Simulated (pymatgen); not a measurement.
# What a change of the lattice constants does to the lines of FeC₆H₂₄I₂O₆

FeC₆H₂₄I₂O₆ in the triclinic space group P1̄; a = 7.376 Å, b = 8.435 Å, c = 8.445 Å, α = 60.1°, β = 89.6° and γ = 90.0° (computed by DFT). Kinematic patterns for Cu Kα₁ radiation (1.5406 Å), computed for this cell and for copies with all axes scaled by −1.0 % and +1.0 %.

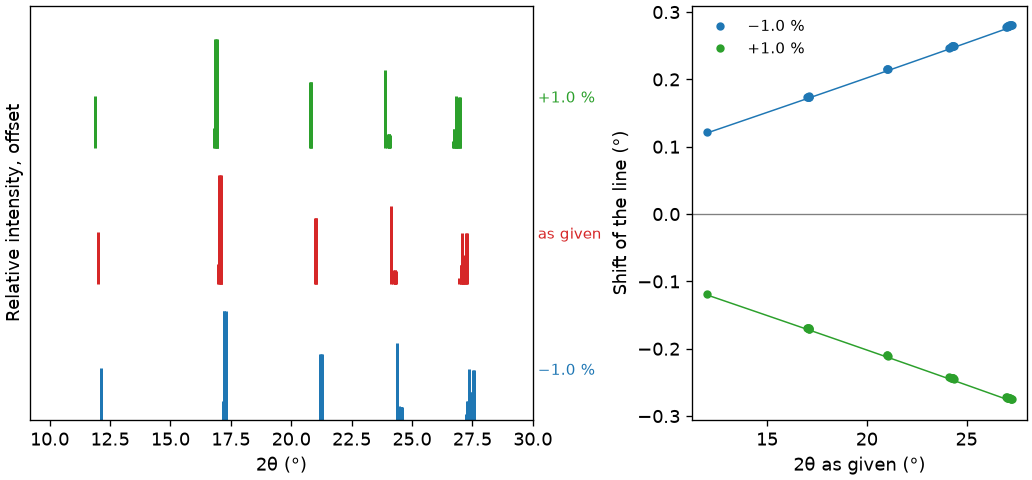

When every axis shrinks by 1.0 %, (100) at 11.99° moves by 0.12° and (12̄2̄) at 27.27° by 0.28°. Differentiating Bragg's law gives Δ(2θ) = −2 tan θ · Δd/d (the curves on the right), so the same strain shifts lines at high angles most. That's why lattice constants are best taken from them. Whether FeC₆H₂₄I₂O₆ takes this structure at room conditions isn't tested here.

Wall times of the underlying runs (pymatgen, X-ray powder pattern, FeH24C6I2O6): 3 runs, 1.2 to 1.4 s each, on 1 thread of Arm Neoverse V2, shared host.
